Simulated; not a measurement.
Ga8HCN8: geometry relaxation (part 1 of 4)

Ga8HCN8 (slab, 18 atoms in the cell), computed with DFT LDA, scalar-relativistic, plane waves, PAW, spin-polarised.

The structure derives from a Materials Project entry. The input holds or restrains some coordinates. Forces given for the steps count only the free coordinates. Figures and captions count atoms from 1; the log counts them from 0 in places.

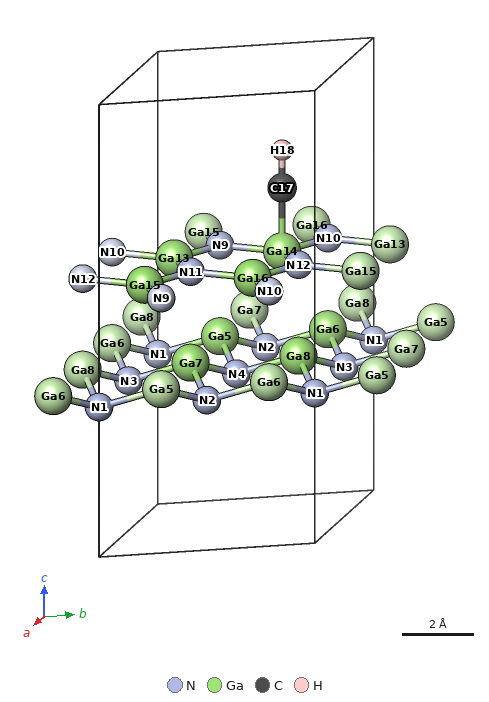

Fig. 1: The starting structure (ball-and-stick view of the cell of the calculation, with the vacuum cut short, seen slightly off an axis; neighbours outside the cell are drawn fainter; atoms are numbered from 1 in the order of the input). An atom can appear more than once, as a periodic image. Near neighbours in the periodic cell (some may lie outside the picture): N has 3 Ga at 1.82 to 1.93 Å; Ga has 3 N at 1.82 to 1.93 Å; Ga has 1 C at 1.85 Å and 3 N at 1.82 Å; C has 1 Ga at 1.85 Å and 1 H at 1.10 Å; H has 1 C at 1.10 Å.

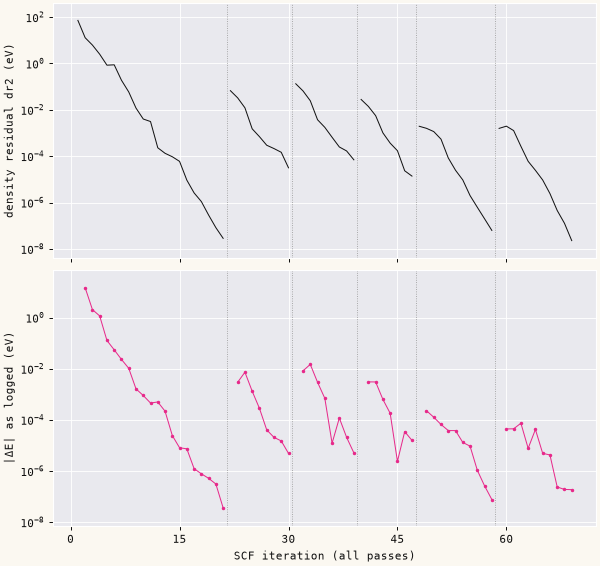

Fig. 2: Convergence of the self-consistent field: density residual dr2 and size of the energy change against the SCF iteration. The dotted lines part the SCF passes of the relaxation: geometry steps, rejected trials and re-solves on a re-selected basis. The 6 passes take 8 to 21 iterations each, 69 in all.

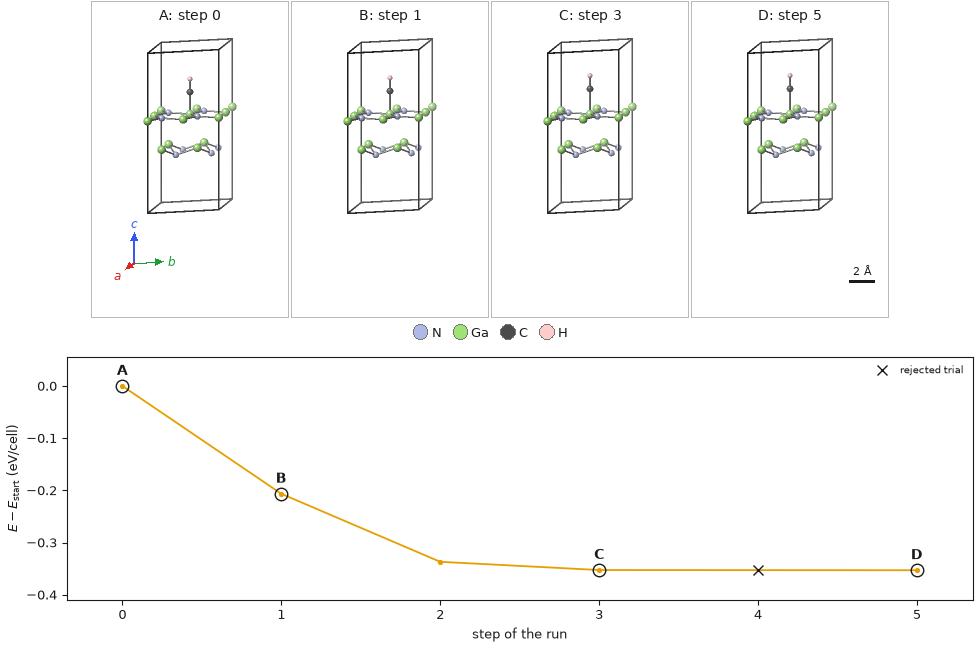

Fig. 3: Frames of the restrained relaxation (ball-and-stick view of the cell of the calculation, with the vacuum cut short (origin shifted), seen slightly off an axis) above the curves, on which the letters mark them (the first geometry is step 0 here and step 1 in the log).

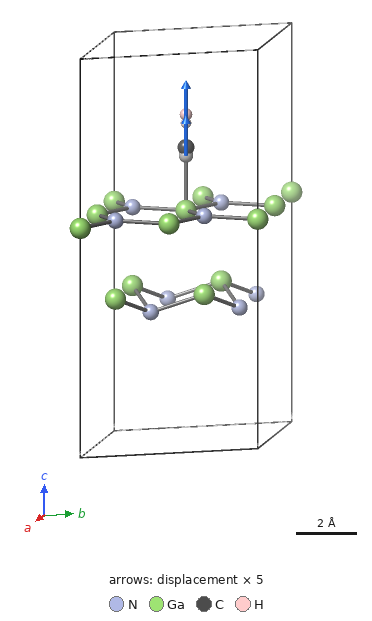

Fig. 4: Start (faint) and end (solid) with the displacements as blue arrows, magnified 5 times (ball-and-stick view of the cell of the calculation, with the vacuum cut short (origin shifted), seen slightly off an axis). After 5 geometry steps the energy has fallen by 0.353 eV per cell of the calculation. Largest force component: 2.9 eV/Å at the start, 0.022 eV/Å at the end. The line search rejected the trial step at point 4 (counted from 0) and went back. The atom that moves furthest is H18 (0.29 Å). Largest moves by element: H 0.29 Å, C 0.28 Å. Ga and N stay in place. The cell stays as it was. Among the contacts that change: Ga14–C17 1.850 → 2.126 Å, C17–H18 1.100 → 1.116 Å. (Atoms are counted from 1 in the order of the input.)

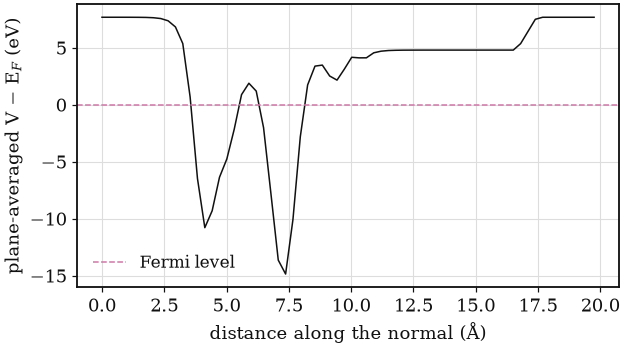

Fig. 5: Plane average of the electrostatic potential energy of an electron across the cell, from the Fermi level. The vacuum level lies 4.78 eV above the Fermi level on the upper side and 7.66 eV on the lower.

These pictures come from the run below.

The input:
```yaml
crystal:
  lattice:
    - [6.3008894588, 0.0, 0.0]
    - [-3.1504447294, 5.4567303377, 0.0]
    - [0.0, 0.0, 19.8967351788]
  atoms:
    - { symbol: "N", position: [0.0, 0.0, 0.2010380077] }
    - { symbol: "N", position: [0.0, 0.5, 0.2010380077] }
    - { symbol: "N", position: [0.5, 0.0, 0.2010380077] }
    - { symbol: "N", position: [0.5, 0.5, 0.2010380077] }
    - { symbol: Ga, position: [0.1666666667, 0.3333333333, 0.2333589805] }
    - { symbol: Ga, position: [0.1666666667, 0.8333333333, 0.2333589805] }
    - { symbol: Ga, position: [0.6666666667, 0.3333333333, 0.2333589805] }
    - { symbol: Ga, position: [0.6666666667, 0.8333333333, 0.2333589805] }
    - { symbol: "N", position: [0.1666666667, 0.3333333333, 0.3667302758] }
    - { symbol: "N", position: [0.1666666667, 0.8333333333, 0.3667302758] }
    - { symbol: "N", position: [0.6666666667, 0.3333333333, 0.3667302758] }
    - { symbol: "N", position: [0.6666666667, 0.8333333333, 0.3667302758] }
    - { symbol: Ga, position: [0.3333333333, 0.1666666667, 0.3638285473] }
    - { symbol: Ga, position: [0.3333333333, 0.6666666667, 0.3638285473] }
    - { symbol: Ga, position: [0.8333333333, 0.1666666667, 0.3638285473] }
    - { symbol: Ga, position: [0.8333333333, 0.6666666667, 0.3638285473] }
    - { symbol: C, position: [0.3333333333, 0.6666666667, 0.4568075722], spin: 1.0 }
    - { symbol: H, position: [0.3333333333, 0.6666666667, 0.5120930243] }
basis:
  ecutwfc: 420
kpoints:
  mp_grid: { grid: [6, 6, 1] }
hamiltonian:
  xc: lda
scf:
  occupations: { method: gaussian, width: 0.05 }
output:
  forces: true
  eigenvalues: true
  populations: true
magnetization:
  spin_polarized: true
relax:
  adjacent_minimum: "off"
  f_tol: 0.025
  max_steps: 16
  constraints:
    - { sites: [0, 1, 2, 3, 4, 5, 6, 7, 8, 9, 10, 11, 12, 13, 14, 15] }
    - { sites: [16, 17], fix: xy }
efield:
  axis: 3
  dipole_correction: true
  ramp_width: 0.04
```

Launch command:
```bash
dft run input.yaml --threads 4 --pin off --max-ram 12288MiB --backend cpu --events-out ev --progress --plain --runs-dir out
```

Log:
```
Engine: dft, x86_64-unknown-linux-gnu
Pseudopotentials: kind: paw
Pseudopotential: N, paw, valence charge 5, recommended cutoff 420 eV (normal), N.paw
Pseudopotential: Ga, paw, valence charge 13, recommended cutoff 420 eV (normal), Ga.paw
Pseudopotential: C, paw, valence charge 4, recommended cutoff 420 eV (normal), C.paw
Pseudopotential: H, paw, valence charge 1, recommended cutoff 420 eV (normal), H.paw
Functional definition: SPW92
  exchange = slater_x
  correlation = pw_c
Crystal: 18 atoms, lattice volume = 684.095 Å³
Basis set: ecut = 420 eV, 13423 PW (Γ)
Bands: 93, of which v1, the nominal top of the filled ones, is band 75 counted from 1 (74 counted from 0)
Symmetry: 6 space group operations
k-points: 7 of 36 (time reversal used)
Non-local potential: N, projectors of the file, l = 0: 2, l = 1: 2, l = 2: 1
Non-local potential: Ga, projectors of the file, l = 0: 2, l = 1: 2, l = 2: 3, l = 3: 1
Non-local potential: C, projectors of the file, l = 0: 2, l = 1: 2, l = 2: 1
Non-local potential: H, projectors of the file, l = 0: 2, l = 1: 1
PAW form: soft (Blöchl's): semilocal exchange-correlation on the pseudo side does not see the compensation charge
PAW frozen core: N, regenerated for the run's functional, and the local potential with it (the file was generated under x = pbe(κ = 0.804, μ = 0.2195149727645171), c = pbe(β = 0.06672455060314922))
PAW frozen core: Ga, regenerated for the run's functional, and the local potential with it (the file was generated under x = pbe(κ = 0.804, μ = 0.2195149727645171), c = pbe(β = 0.06672455060314922))
PAW frozen core: C, regenerated for the run's functional, and the local potential with it (the file was generated under x = pbe(κ = 0.804, μ = 0.2195149727645171), c = pbe(β = 0.06672455060314922))
PAW one-centre angular grid: N, 110 points (default); XC on 64 Gauss nodes
PAW one-centre angular grid: Ga, 590 points (default); XC on 64 Gauss nodes
PAW one-centre angular grid: C, 110 points (default); XC on 64 Gauss nodes
PAW one-centre angular grid: H, 110 points (default); XC on 64 Gauss nodes
Initial density: superposition of atomic densities (neutral atoms: chi_scale 0, normalization atom)
Starting moments: Σ|m| = 1 μB on 1 of 18 sites
Initial wavefunctions: pseudopotential atomic-orbital guess
Functional: x = slater, c = lda
```

Time and hardware: the LDA relaxation behind this (18 atoms in its input) needed 82 s of wall time on 4 threads of Intel Xeon 6975P-C (Granite Rapids), with a peak memory of 1.9 GiB. The host was shared, and the program was a development build.
